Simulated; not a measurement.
# Charge state 0 of V_Zn-H2 in ZnO (P6_3mc)

Aim: the structure, spin and electronic states of V_Zn-H2 in ZnO (P6_3mc) with charge 0. The model is a cell of 96 host atoms with 1 Zn taken out and 2 H put in.

Program: an electronic-structure code. Level of theory: plane-wave PAW DFT, PBE; relaxation and single points of a defect supercell. Results are calculated unless marked as measured.

## (1) Starting point

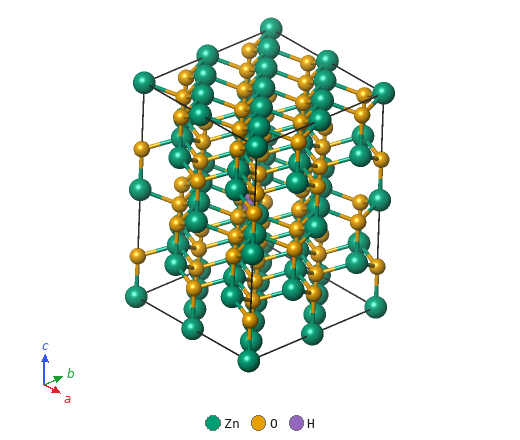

The cell as given, slightly off an axis (zinc teal, oxygen orange, hydrogen purple). Some periodic images of atoms are drawn too.

The cell holds 97 atoms: 47 Zn, 48 O and 2 H. Cell: a = 11.360 Å, b = 11.360 Å, c = 10.586 Å, α = 90.0°, β = 90.0°, γ = 120.0°. It derives from ZnO (space group P6_3mc). Nearest the centre at fractional (0.500, 0.333, 0.499): H96 at 0.98 Å, H97 at 0.98 Å, O12 at 2.00 Å, O82 at 2.00 Å, O57 at 2.00 Å, O66 at 2.01 Å, Zn3 at 3.25 Å, Zn15 at 3.25 Å.

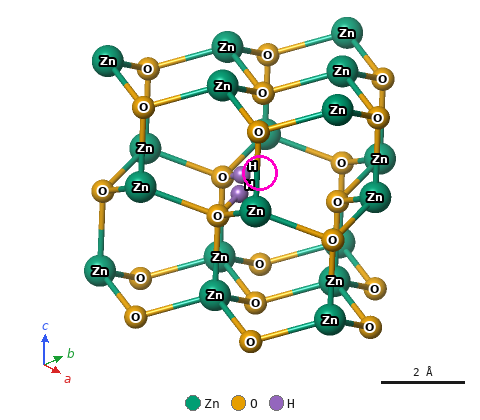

The atoms within 5 Å of the centre. A ring marks the centre wherever it is empty.

Known beforehand: the electronic dielectric constant, (5.21, 5.21, 5.27), and the static one, (10.55, 10.55, 11.59), from a response run on this crystal (DFPT, PBE) at that run's own cell.

The cell's shortest repeat is 10.6 Å.

The total moment is held at 2 μB.

## (2) Relaxing the atoms, PBE

Random displacements of about 0.05 Å break the site symmetry at the start, so that the relaxation can reach a distorted minimum if there is one. Forces are taken at the zone centre alone. The moment is locked at 2 μB to get this spin state; other moments, where tried, are runs of their own.

Input file q0_M2.relax_smeared/input.yaml:

```yaml
crystal:
  lattice:
    - [4.91902291, 2.83999914, 0.0]
    - [-4.91902286, 2.83999923, 0.0]
    - [0.0, 0.0, 5.29306949]
  atoms:
    - { symbol: Zn, position: [0.0, 0.33333333, 0.49844904] }
    - { symbol: Zn, position: [0.33333333, 0.0, 0.49844904] }
    - { symbol: Zn, position: [0.66666667, 0.66666667, 0.49844904] }
    - { symbol: Zn, position: [0.0, 0.66666667, 0.99844904] }
    - { symbol: Zn, position: [0.33333333, 0.33333333, 0.99844904] }
    - { symbol: Zn, position: [0.66666667, 0.0, 0.99844904] }
    - { symbol: O, position: [0.0, 0.66666667, 0.37755096] }
    - { symbol: O, position: [0.33333333, 0.33333333, 0.37755096] }
    - { symbol: O, position: [0.66666667, 0.0, 0.37755096] }
    - { symbol: O, position: [0.0, 0.33333333, 0.87755096] }
    - { symbol: O, position: [0.33333333, 0.0, 0.87755096] }
    - { symbol: O, position: [0.66666667, 0.66666667, 0.87755096] }
  supercell: [2, 2, 2]
  defects:
    - { vacancy: 51 }
    - { interstitial: { symbol: H, position: [0.417988, 0.333333, 0.46948] } }
    - { interstitial: { symbol: H, position: [0.5, 0.251321, 0.46948] } }
basis:
  ecutwfc: 420
  xc_grid: 2
hamiltonian:
  xc: pbe
kpoints:
  mp_grid: { grid: [1, 1, 1] }
magnetization:
  spin_polarized: true
  initial_magnetization: 2
  spin_locking: { lock_magnetization: hard }
scf:
  occupations: { method: fermi_dirac, width: 0.01 }
  max_iter: 80
output:
  forces: true
  charged_corrections:
    epsilon: [5.21, 5.21, 5.27]
    static_epsilon: [10.55, 10.55, 11.59]
    defect_position: [0.5, 0.333333, 0.499225]
relax:
  f_tol: 0.01
  max_steps: 80
  random_displacement: { amplitude: 0.05, seed: 5998 }
checkpoint:
  write: "../q0_M2.relax_smeared.run"
  compress: false
  write_wavefunctions: true
  write_every: 100000
```

Run with:

```sh
> dft run input.yaml --threads 4 --pin off --max-ram 14131MiB --backend cpu --events-out ev --progress --plain --runs-dir out
```

Numbers of over 12 decimals in the logs are rounded to 6 here.

The log of the run:

```text
[... repeated set-up lines and file paths are left out, and long positions are rounded to six places ...]
Engine: dft, aarch64-unknown-linux-gnu
Pseudopotentials: kind: paw
Pseudopotential: Zn, paw, valence charge 12, recommended cutoff 420 eV (normal), Zn.paw
Pseudopotential: O, paw, valence charge 6, recommended cutoff 420 eV (normal), O.paw
Pseudopotential: H, paw, valence charge 1, recommended cutoff 420 eV (normal), H.paw
Functional definition: PBE
  parameter kappa = 0.804
  parameter beta = 0.066725
  exchange = pbe_x(kappa = kappa, mu = beta*pi^2/3)
  correlation = pbe_c(beta = beta)
Crystal: 97 atoms, lattice volume = 1183.109 Å³
Basis set: ecut = 420 eV, 23045 PW (Γ), exchange–correlation on 160×160×144 points (8 copies of the dense FFT grid, shifted against one another)
Bands: 525, of which v1, the nominal top of the filled ones, is band 427 counted from 1 (426 counted from 0)
Symmetry: 1 space group operations
k-points: 1
Non-local potential: Zn, projectors of the file, l = 0: 2, l = 1: 2, l = 2: 3, l = 3: 1
Non-local potential: O, projectors of the file, l = 0: 2, l = 1: 2, l = 2: 1
Non-local potential: H, projectors of the file, l = 0: 2, l = 1: 1
PAW form: soft (Blöchl's): semilocal exchange-correlation on the pseudo side does not see the compensation charge
PAW one-centre angular grid: Zn, 590 points (default); XC on 64 Gauss nodes
PAW one-centre angular grid: O, 110 points (default); XC on 64 Gauss nodes
PAW one-centre angular grid: H, 110 points (default); XC on 64 Gauss nodes
Initial density: superposition of atomic densities (chi_scale 0.1, normalization cell, long waves kept (reshape's long-wave potential 0.41 eV rms))
Starting moments: Σ|m| = 2 μB on 97 of 97 sites
Initial wavefunctions: pseudopotential atomic-orbital guess
Functional: x = pbe(κ = 0.804, μ = 0.219515), c = pbe(β = 0.066725)
SCF iter   1: F=—  HF=-183302.606150 eV  |F-HF|=—  |Δ(HF+E_count)|=         —  Δρ=5.40e-2 (↑4.88e-2 ↓5.40e-2)  dr2=7.58e1  dr2_m=5.21e-1  M=2.000 μB ∫|m|=2.002 μB  β_m=0.30  ethr=3.10e-3  ⟨swp⟩=5.0  Hψ=3550  notcnv=0  defer=38
preconditioner: auto → Resta (q_TF=auto, 2.584 Å⁻¹)  ε∞=6.3  [insulator: Δε(μ)=0.353 eV  Ē_g=13.722 eV  σ=0.010 eV  W_gap=1.00  n_scr=332 (ndim 8)  ℏωp=31.5 eV  f_vac=0.002  D(μ)=0.00/eV (n_scr^D=0)  ε∞_Penn≈6.3]
spin=Collinear: Resta preconditioning applied to the charge; magnetization (m = ρ↑ − ρ↓) channel mixes plain (no charge-response kernel on spin).
SCF iter   2: F=—  HF=-183285.214371 eV  |F-HF|=—  |Δ(HF+E_count)|=    1.74e1  Δρ=2.86e-2 (↑2.60e-2 ↓2.86e-2)  dr2=2.48e1  dr2_m=1.66e-1  M=2.000 μB ∫|m|=2.005 μB  β_m=0.42  ethr=3.10e-3  ⟨swp⟩=2.5  Hψ=1983  notcnv=0  defer=178
SCF iter   3: F=—  HF=-183278.977784 eV  |F-HF|=—  |Δ(HF+E_count)|=    6.24e0  Δρ=1.88e-2 (↑1.06e-2 ↓1.88e-2)  dr2=1.06e1  dr2_m=4.47e-1  M=2.000 μB ∫|m|=2.051 μB  β_m=0.47  ethr=2.91e-3  ⟨swp⟩=2.0  Hψ=1986  notcnv=0  defer=178
SCF iter   4: F=—  HF=-183277.595382 eV  |F-HF|=—  |Δ(HF+E_count)|=    1.38e0  Δρ=1.05e-2 (↑6.19e-3 ↓1.05e-2)  dr2=3.25e0  dr2_m=1.11e-1  M=2.000 μB ∫|m|=2.030 μB  β_m=0.44  ethr=1.24e-3  ⟨swp⟩=2.0  Hψ=2028  notcnv=0  defer=178
SCF iter   5: F=—  HF=-183277.265045 eV  |F-HF|=—  |Δ(HF+E_count)|=   3.30e-1  Δρ=6.53e-3 (↑2.79e-3 ↓6.53e-3)  dr2=7.60e-1  dr2_m=1.03e-1  M=2.000 μB ∫|m|=2.031 μB  β_m=0.72  ethr=3.81e-4  ⟨swp⟩=2.0  Hψ=1653  notcnv=0  defer=178
SCF iter   6: F=—  HF=-183277.578448 eV  |F-HF|=—  |Δ(HF+E_count)|=   3.13e-1  Δρ=9.68e-3 (↑2.88e-3 ↓9.68e-3)  dr2=2.27e0  dr2_m=1.62e-1  M=2.000 μB ∫|m|=2.032 μB  β_m=0.56  ethr=8.90e-5  ⟨swp⟩=2.0  Hψ=1988  notcnv=0  defer=178  recentre
SCF iter   7: F=—  HF=-183277.444168 eV  |F-HF|=—  |Δ(HF+E_count)|=   1.34e-1  Δρ=1.74e-3 (↑9.92e-4 ↓1.74e-3)  dr2=8.83e-2  dr2_m=4.27e-3  M=2.000 μB ∫|m|=2.009 μB  β_m=0.58  ethr=8.90e-5  ⟨swp⟩=2.0  Hψ=1652  notcnv=0  defer=178
SCF iter   8: F=—  HF=-183277.449903 eV  |F-HF|=—  |Δ(HF+E_count)|=   5.73e-3  Δρ=1.13e-3 (↑4.24e-4 ↓1.13e-3)  dr2=2.20e-2  dr2_m=3.06e-3  M=2.000 μB ∫|m|=2.010 μB  β_m=0.66  ethr=1.03e-5  ⟨swp⟩=2.0  Hψ=1988  notcnv=0  defer=178
SCF iter   9: F=—  HF=-183277.453582 eV  |F-HF|=—  |Δ(HF+E_count)|=   3.68e-3  Δρ=5.51e-4 (↑2.34e-4 ↓5.51e-4)  dr2=6.52e-3  dr2_m=5.93e-4  M=2.000 μB ∫|m|=2.010 μB  β_m=0.66  ethr=2.58e-6  ⟨swp⟩=2.0  Hψ=1656  notcnv=0  defer=178
SCF iter  10: F=—  HF=-183277.454660 eV  |F-HF|=—  |Δ(HF+E_count)|=   1.08e-3  Δρ=1.80e-4 (↑9.91e-5 ↓1.80e-4)  dr2=6.73e-4  dr2_m=5.36e-5  M=2.000 μB ∫|m|=2.010 μB  β_m=0.72  ethr=7.63e-7  ⟨swp⟩=2.0  Hψ=1658  notcnv=0  defer=178
SCF iter  11: F=—  HF=-183277.456289 eV  |F-HF|=—  |Δ(HF+E_count)|=   1.63e-3  Δρ=9.31e-5 (↑5.62e-5 ↓9.31e-5)  dr2=1.70e-4  dr2_m=1.36e-5  M=2.000 μB ∫|m|=2.010 μB  β_m=0.71  ethr=7.88e-8  ⟨swp⟩=2.0  Hψ=1681  notcnv=0  defer=178
SCF iter  12: F=—  HF=-183277.456356 eV  |F-HF|=—  |Δ(HF+E_count)|=   6.67e-5  Δρ=5.05e-5 (↑3.33e-5 ↓5.05e-5)  dr2=7.33e-5  dr2_m=2.93e-6  M=2.000 μB ∫|m|=2.010 μB  β_m=0.62  ethr=1.99e-8  ⟨swp⟩=2.5  Hψ=1728  notcnv=0  defer=178
SCF iter  13: F=—  HF=-183277.456356 eV  |F-HF|=—  |Δ(HF+E_count)|=   4.14e-7  Δρ=3.29e-5 (↑9.75e-6 ↓3.29e-5)  dr2=1.94e-5  dr2_m=2.18e-6  M=2.000 μB ∫|m|=2.010 μB  β_m=0.70  ethr=8.59e-9  ⟨swp⟩=2.0  Hψ=1639  notcnv=0  defer=178
SCF iter  14: F=—  HF=-183277.456357 eV  |F-HF|=—  |Δ(HF+E_count)|=   1.28e-6  Δρ=9.76e-6 (↑6.15e-6 ↓9.76e-6)  dr2=3.00e-6  dr2_m=1.45e-7  M=2.000 μB ∫|m|=2.010 μB  β_m=0.76  ethr=2.27e-9  ⟨swp⟩=2.0  Hψ=1635  notcnv=0  defer=178
SCF iter  15: F=—  HF=-183277.456359 eV  |F-HF|=—  |Δ(HF+E_count)|=   1.06e-6  Δρ=7.86e-6 (↑4.30e-6 ↓7.86e-6)  dr2=1.64e-6  dr2_m=8.28e-8  M=2.000 μB ∫|m|=2.010 μB  β_m=0.64  ethr=2.93e-10  ⟨swp⟩=4.0  Hψ=2815  notcnv=0
SCF iter  16: F=—  HF=-183277.456358 eV  |F-HF|=—  |Δ(HF+E_count)|=   4.79e-8  Δρ=3.43e-6 (↑1.13e-6 ↓3.43e-6)  dr2=2.75e-7  dr2_m=2.51e-8  M=2.000 μB ∫|m|=2.010 μB  β_m=0.76  ethr=1.92e-10  ⟨swp⟩=3.0  Hψ=2625  notcnv=0
SCF iter  17: F=-183277.456358 eV  HF=-183277.456359 eV  |F-HF|=6.48e-8  |Δ(HF+E_count)|=   3.85e-8  Δρ=1.78e-6 (↑8.69e-7 ↓1.78e-6)  dr2=7.71e-8  dr2_m=4.26e-9  M=2.000 μB ∫|m|=2.010 μB  ethr=3.22e-11  ⟨swp⟩=2.0  Hψ=1912  notcnv=0
SCF 1 converged in 17 iterations: F = -183277.456358 eV  dr2 = 7.71e-8
  greatest PAW one-centre occupation: 0.988 electrons in one spin orbital (limit 2), on the Zn atom at site 2 (counted from 0), in its partial waves of l = 2
relax step   1: F+E_penalty+E_count = -183277.45635845 eV  Δ(F+E_penalty+E_count) = +0.000e0 eV  max|allowed force component| = 1.543e0 eV/Å  Δτ_max = 0.0000 Å  (17 SCF iters, dr2 threshold 2.50e-6 eV, accepted)
[... the SCF cycles and remarks between the steps are left out from here to the last step ...]
relax step   2: F+E_penalty+E_count = -183278.52718722 eV  Δ(F+E_penalty+E_count) = -1.071e0 eV  max|allowed force component| = 9.268e-1 eV/Å  Δτ_max = 0.1965 Å  (10 SCF iters, dr2 threshold 1.00e-4 eV, accepted)
relax step   3: F+E_penalty+E_count = -183279.23043365 eV  Δ(F+E_penalty+E_count) = -7.032e-1 eV  max|allowed force component| = 7.685e-2 eV/Å  Δτ_max = 0.0894 Å  (10 SCF iters, dr2 threshold 5.37e-5 eV, accepted)
relax step   4: F+E_penalty+E_count = -183279.23559221 eV  Δ(F+E_penalty+E_count) = -5.159e-3 eV  max|allowed force component| = 4.388e-2 eV/Å  Δτ_max = 0.0172 Å  (11 SCF iters, dr2 threshold 3.69e-7 eV, accepted)
relax step   5: F+E_penalty+E_count = -183279.23644023 eV  Δ(F+E_penalty+E_count) = -8.480e-4 eV  max|allowed force component| = 1.285e-2 eV/Å  Δτ_max = 0.0124 Å  (11 SCF iters, dr2 threshold 1.20e-7 eV, accepted)
SCF iter   1: F=—  HF=-183279.235199 eV  |F-HF|=—  |Δ(HF+E_count)|=         —  Δρ=6.10e-5 (↑5.54e-5 ↓6.10e-5)  dr2=6.84e-5  dr2_m=9.91e-7  M=2.000 μB ∫|m|=2.005 μB  β_m=0.30  ethr=6.52e-8  ⟨swp⟩=4.0  Hψ=2578  notcnv=0  defer=178
SCF iter   2: F=—  HF=-183279.236499 eV  |F-HF|=—  |Δ(HF+E_count)|=   1.30e-3  Δρ=4.08e-5 (↑3.85e-5 ↓4.08e-5)  dr2=3.01e-5  dr2_m=2.94e-7  M=2.000 μB ∫|m|=2.005 μB  β_m=0.56  ethr=8.01e-9  ⟨swp⟩=2.0  Hψ=1210  notcnv=0  defer=178
SCF iter   3: F=—  HF=-183279.236490 eV  |F-HF|=—  |Δ(HF+E_count)|=   9.00e-6  Δρ=1.55e-5 (↑1.01e-5 ↓1.55e-5)  dr2=6.11e-6  dr2_m=2.22e-7  M=2.000 μB ∫|m|=2.005 μB  β_m=0.52  ethr=3.53e-9  ⟨swp⟩=2.0  Hψ=1725  notcnv=0  defer=178
SCF iter   4: F=—  HF=-183279.236490 eV  |F-HF|=—  |Δ(HF+E_count)|=   4.78e-7  Δρ=2.65e-6 (↑2.65e-6 ↓2.64e-6)  dr2=6.19e-7  dr2_m=2.61e-9  M=2.000 μB ∫|m|=2.005 μB  β_m=0.74  ethr=7.15e-10  ⟨swp⟩=2.0  Hψ=1635  notcnv=0  defer=178
SCF iter   5: F=—  HF=-183279.236490 eV  |F-HF|=—  |Δ(HF+E_count)|=   1.42e-7  Δρ=2.30e-6 (↑1.78e-6 ↓2.30e-6)  dr2=3.73e-7  dr2_m=2.91e-9  M=2.000 μB ∫|m|=2.005 μB  β_m=0.70  ethr=7.24e-11  ⟨swp⟩=2.0  Hψ=1727  notcnv=0  defer=178
SCF iter   6: F=—  HF=-183279.236490 eV  |F-HF|=—  |Δ(HF+E_count)|=   4.70e-8  Δρ=8.56e-7 (↑8.17e-7 ↓8.56e-7)  dr2=1.39e-7  dr2_m=8.31e-11  M=2.000 μB ∫|m|=2.005 μB  β_m=0.76  ethr=4.36e-11  ⟨swp⟩=2.0  Hψ=1727  notcnv=0  defer=178
SCF iter   7: F=-183279.236490 eV  HF=-183279.236490 eV  |F-HF|=5.84e-8  |Δ(HF+E_count)|=   1.29e-8  Δρ=5.75e-7 (↑5.56e-7 ↓5.75e-7)  dr2=6.63e-8  dr2_m=2.29e-11  M=2.000 μB ∫|m|=2.005 μB  ethr=1.17e-11  ⟨swp⟩=4.0  Hψ=3415  notcnv=0
SCF 6 converged in 7 iterations: F = -183279.236490 eV  dr2 = 6.63e-8
relax step   6: F+E_penalty+E_count = -183279.23648962 eV  Δ(F+E_penalty+E_count) = -4.940e-5 eV  max|allowed force component| = 2.757e-3 eV/Å  Δτ_max = 0.0020 Å  (7 SCF iters, accepted)
NSCF: frozen V_eff on 1 k-points
the band table was solved once a step of the walk had ended and its energy, with any forces and stress, was formed, with the checks that follow a solve (3499 applications of the Hamiltonian). They found nothing against the state; [...]
SCF converged after 7 iterations
Stability checked in part: among states of this total moment the steps that led to this state did not find it unstable. No probe was made; neither looks for a lower state of another moment (fixed_total_moment; see scf.lower_state_search)
Magnetization: 2.0000 μB (428.0000 up, 426.0000 down)
Absolute magnetization: 2.0058 μB (∫|ρ↑−ρ↓|, with the PAW one-centre terms)
Spin contamination: 0.0003 ħ² per cell (⟨S²⟩ above its minimum at these occupations)
Per-site moments (μB) at R_I (Å): [(0.00639367, 0.822985), (0.00598097, 0.821699), (0.00550873, 0.812652), [... 94 left out ...]
Free energy (F): -183279.236490 eV
Harris-Foulkes:  -183279.236490 eV  (|F-HF|=5.84e-8)
Internal energy: -183279.223037 eV  (E = F + TS)
E sigma→0 (E₀):  -183279.229763 eV
Entropy (-TS):   -0.013452 eV (-0.139 meV/atom)
Fermi energy:    6.951391 (↑ 8.614712, ↓ 6.573662) eV
--- Per-component energies (eV) ---
  E_band       = 1041.151592
  E_kinetic    = 14538.062910
  E_local      = -96936.554684  (includes V_loc(G=0)·N_el)
  E_nonlocal   = 31417.768621
  E_hartree    = 39813.484049
  E_xc         = -9946.177990
  E_vxc        = -6908.942287  (∫ρ·V_xc dr)
  E_paw        = -93693.695647  (= ΣΔE_a)
  E_vpaw       = -20696.254016  (= ΣTr[D̂ρ^β])
  E_aug_tail   = 0.097722  (compensation charges beyond the density's cutoff)
  E_ewald      = -68472.208017
  E_smearing   = -0.013452  (= −TS)
  E_closure    = 0.000000  (closes the sum)
  Σ components = -183279.236490   (vs F -183279.236490, Δ=0.00e0)
--- Forces (eV/Å), atoms counted from 1 ---
  atom   1  Zn    -0.00042173    -0.00030071    -0.00020055
  atom   2  Zn     0.00015035    -0.00081244     0.00002059
  atom   3  Zn    -0.00011976    -0.00003411    -0.00022564
  [... 8 atoms left out ...]
  atom  12  O      0.00076708     0.00106042    -0.00045317
  [... 2 atoms left out ...]
  atom  15  Zn    -0.00059270    -0.00002749     0.00010447
  [... 41 atoms left out ...]
  atom  57  O     -0.00075180     0.00162485    -0.00068138
  [... 8 atoms left out ...]
  atom  66  O     -0.00038585     0.00001891    -0.00057923
  [... 6 atoms left out ...]
  atom  73  Zn     0.00014700     0.00141491    -0.00040191
  [... 8 atoms left out ...]
  atom  82  O     -0.00039769     0.00093577    -0.00194124
  [... 2 atoms left out ...]
  atom  85  Zn     0.00035312     0.00091541     0.00054923
  [... 10 atoms left out ...]
  atom  96  H      0.00085304    -0.00254070     0.00080919
  atom  97  H      0.00000814    -0.00275836     0.00224484
  max |Σ_I F_I| component: 9.87e-5 eV/Å
--- Band table (eV) ---
  k-point 0 ↑: bands = ["-12.7768", "-12.6645", "-11.2369", "-10.9523", [... 517 left out ...] "15.9366", "15.9472", "15.9739", "16.4445"]
  k-point 0 ↓: bands = ["-12.7654", "-12.6535", "-11.2072", "-10.9228", [... 517 left out ...] "15.9759", "15.9848", "16.0122", "16.4763"]
--- Relaxed structure (6 steps of the walk, 6 accepted, 0 SCFs on fresh bases) ---
  F+E_penalty+E_count = -183279.23648962 eV   max|allowed force component| = 2.757e-3 eV/Å
  atoms:
    - { symbol: Zn, position: [-2.8421853945720388e-5, 0.166467, 0.249656] }
    - { symbol: Zn, position: [0.166476, -0.000480, 0.248992] }
    - { symbol: Zn, position: [0.335807, 0.334751, 0.241584] }
    [... 8 atoms left out ...]
    - { symbol: O, position: [0.330273, 0.337020, 0.438454] }
    [... 2 atoms left out ...]
    - { symbol: Zn, position: [0.336437, 0.333043, 0.747859] }
    [... 41 atoms left out ...]
    - { symbol: O, position: [0.503983, 0.163322, 0.438393] }
    [... 8 atoms left out ...]
    - { symbol: O, position: [0.495864, 0.328927, 0.687958] }
    [... 6 atoms left out ...]
    - { symbol: Zn, position: [0.666385, 0.499424, 0.252951] }
    [... 8 atoms left out ...]
    - { symbol: O, position: [0.665785, 0.498819, 0.436498] }
    [... 2 atoms left out ...]
    - { symbol: Zn, position: [0.659854, 0.492911, 0.741235] }
    [... 10 atoms left out ...]
    - { symbol: H, position: [0.415358, 0.349949, 0.475266] }
    - { symbol: H, position: [0.516942, 0.248473, 0.475069] }
```

Elapsed: 5.4 min, on 4 threads of Arm Neoverse V2, shared host; peak memory 3.7 GiB; 21 min of CPU time.

Relaxation path:

```csv
step,energy less that of the first step (eV),largest force component (eV/Å)
1,0.0000,1.5435
2,-1.0708,0.9268
3,-1.7741,0.0769
4,-1.7792,0.0439
5,-1.7801,0.0128
6,-1.7801,0.0028
```

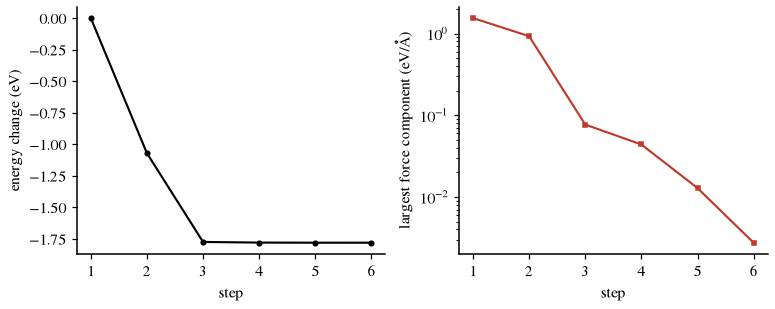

Energy and largest force along the relaxation.

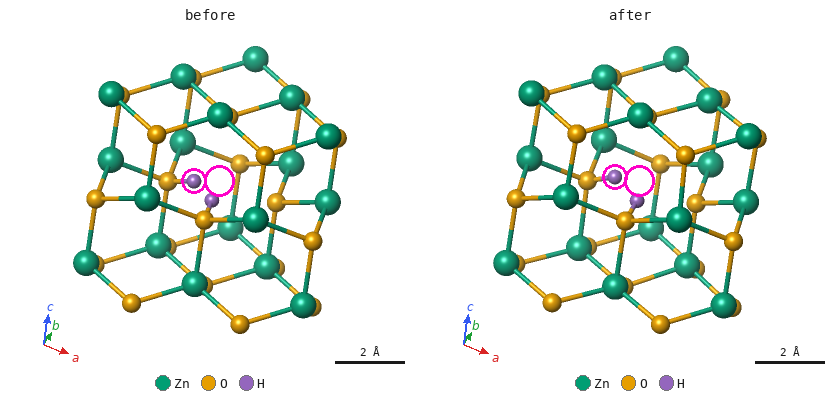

Before and after: the atoms that start within 5 Å of the centre. H96, which moves most, is ringed if it is among them. A ring with no atom in it marks the empty centre.

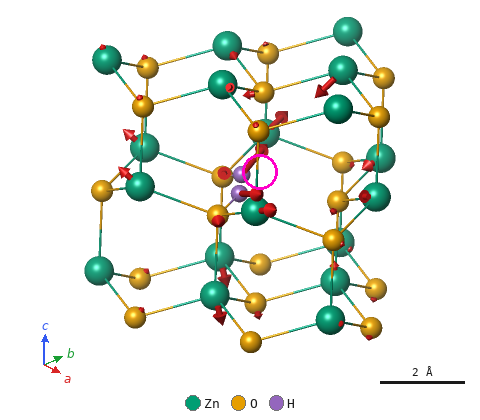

Displacements in the relaxation from the typed sites near the centre, exaggerated, the mean shift taken out; the longest in the cell stands for 0.22 Å. A ring marks the centre wherever it is empty.

The atoms that moved most (Å, from the sites as typed, ahead of the random displacement, the mean shift of all atoms taken out):

```csv
atom,dx,dy,dz,length
H96,-0.192,0.081,0.060,0.217
H97,0.192,0.082,0.058,0.216
Zn30,-0.108,0.061,0.039,0.130
Zn52,0.108,0.061,0.039,0.130
Zn85,0.000,-0.077,-0.086,0.116
Zn49,-0.007,0.023,-0.083,0.086
Zn3,0.008,0.024,-0.082,0.086
Zn5,0.005,-0.055,0.046,0.072
```

The largest force component ends at 0.0028 eV/Å, within the tolerance of 0.01 eV/Å. The energy fell by 1.78 eV, counted from the randomly displaced start.

The atoms nearest to the centre after the run:

```csv
atom,distance (Å)
H96,1.098
H97,1.103
O82,1.995
O66,1.999
O12,2.053
O57,2.058
Zn85,3.139
Zn76,3.214
Zn77,3.217
Zn73,3.219
Zn15,3.221
Zn60,3.223
```

Neighbours of the added atoms: H96: O12 0.98, H97 2.00, Zn30 2.45 Å; H97: O57 0.98, H96 2.00, Zn52 2.45 Å.

(Continued in part 2 of 2.)

[Logs are printed without paths, hosts, clocks, repeated set-up lines and the standing remarks that a program may print on its own settings, such as how far it seeks lower states.]

[Hosts, paths, dates, database ids (printed as entryN), source tags and the programs' standing remarks are cut or masked in the printed files.]

[A defect's name tells the site on which it was built; relaxed atoms can leave that site.]

[For some hosts the program warned that the k-mesh of the response run may be too coarse for force constants and the static dielectric constant; such warnings are not shown here.]
